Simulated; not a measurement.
**Single-point calculation, with input and output: SiHClOF2**

- system: SiHClOF2
- method: RKS wB97M-V/def2-TZVPP

The geometry comes from this level: PBE0-D4/def2-TZVP.

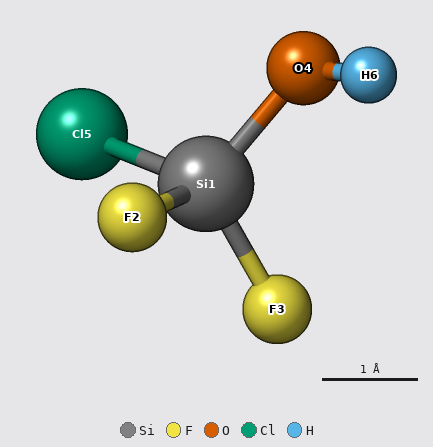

**Figure 1.** The structure as given in the input (ball-and-stick view, seen at a tilt; atoms are numbered from 1 in the order of the input). Bond lengths as drawn: Cl–Si 2.01 Å, F–Si 1.58 Å, H–O 0.96 Å and O–Si 1.61 Å.

The input
```yaml
crystal:
  periodic: [false, false, false]
  atoms:
    - {symbol: Si, position_ang: [-1.101476, 1.405894, -0.543141]}
    - {symbol: F, position_ang: [-0.628850, 0.586790, -1.804400]}
    - {symbol: F, position_ang: [-1.749471, 0.354929, 0.436783]}
    - {symbol: O, position_ang: [-2.146431, 2.559873, -0.947743]}
    - {symbol: Cl, position_ang: [0.481878, 2.264199, 0.339686]}
    - {symbol: H, position_ang: [-2.958868, 2.326729, -1.400380]}
basis:
  gaussian: {orbitals: def2-TZVPP}
hamiltonian: {xc: {name: wB97M-V}}
```

Machine: 4 CPU threads, shared host.

Command:
```bash
dft run in.yaml --threads 4 --pin off --events-out ev --progress --plain --max-ram 46080MiB --backend cpu
```

What the program printed
```
Functional definition: wB97M-V
  name "wB97M-V"
  cite "Mardirossian & Head-Gordon, J. Chem. Phys. 144, 214110 (2016) doi:10.1063/1.4952647"
  cite "Becke, J. Chem. Phys. 107, 8554 (1997) doi:10.1063/1.475007"
  cite "Vydrov & Van Voorhis, J. Chem. Phys. 133, 244103 (2010) doi:10.1063/1.3521275"
  # Of w^i u^j: cxij and so on, Table III.
  parameter omega = 0.3/bohr
  parameter cx = 0.15
  parameter cx01 = 1.007
  parameter cx10 = 0.259
  parameter css00 = 0.443
  parameter css04 = -1.437
  parameter css10 = -4.535
  parameter css20 = -3.390
  parameter css43 = 4.278
  parameter cos00 = 1.000
  parameter cos10 = 1.358
  parameter cos20 = 2.924
  parameter cos21 = -8.812
  parameter cos60 = -1.390
  parameter cos61 = 9.142
  parameter b = 6.0
  parameter c = 0.01
  gx(w, u) = 1 - cx + cx01*u + cx10*w
  gss(w, u) = css00 + css04*u^4 + css10*w + css20*w^2 + css43*w^4*u^3
  gos(w, u) = cos00 + cos10*w + (cos20 + cos21*u)*w^2 + (cos60 + cos61*u)*w^6
  exchange = spin_sum(e_x_unif_sr(omega)*gx(b97_w, b97_u_x)) + cx*exact_x_sr(omega) + exact_x_lr(omega)
  correlation = spin_sum(e_c_pw_mod_same_spin*gss(b97_w, b97_u_same))
      + integral(e_c_pw_mod_opposite_spin*gos(b97_w_opposite, b97_u_opposite)) + vv10(b, c)
1123 factors; their error is unknown
193 factors; integrals over basis functions are off by at most 3.8e-5 eV
mean field evaluation 1: about -27900.3211 eV, gradient 5.9e1 eV
mean field evaluation 2: about -27899.9499 eV, gradient 6.4e1 eV
mean field evaluation 4: about -27905.4313 eV, gradient 1.2e0 eV
mean field evaluation 8: about -27905.4385 eV, gradient 2.0e-2 eV
mean field evaluation 16: about -27905.4731 eV, gradient 5.2e-5 eV
mean field -27905.47305763 eV, -1025.5072198589 hartree, gradient 5.2e-5 eV, S^2 0.000000; 0 other end points of the search recorded, 0 dependent functions left out
reference -27905.47309495 eV, -1025.5072212304 hartree; 29, 29 occupied and 162, 162 virtual orbitals, 1123 factors
Total energy: -27905.47309495 eV, -1025.5072212304 hartree
```

Results in brief

| quantity | value |
| --- | --- |
| outcome | converged |
| total energy | −27905.4731 eV |
| SCF solution under orbital rotations | stable |
| wall time | 3.5 s (CPU time 12 s) |
| peak memory | 0.81 GiB |

Hardware used: 4 threads of AMD EPYC 7R13. The machine was shared with other jobs. The program was a development build.
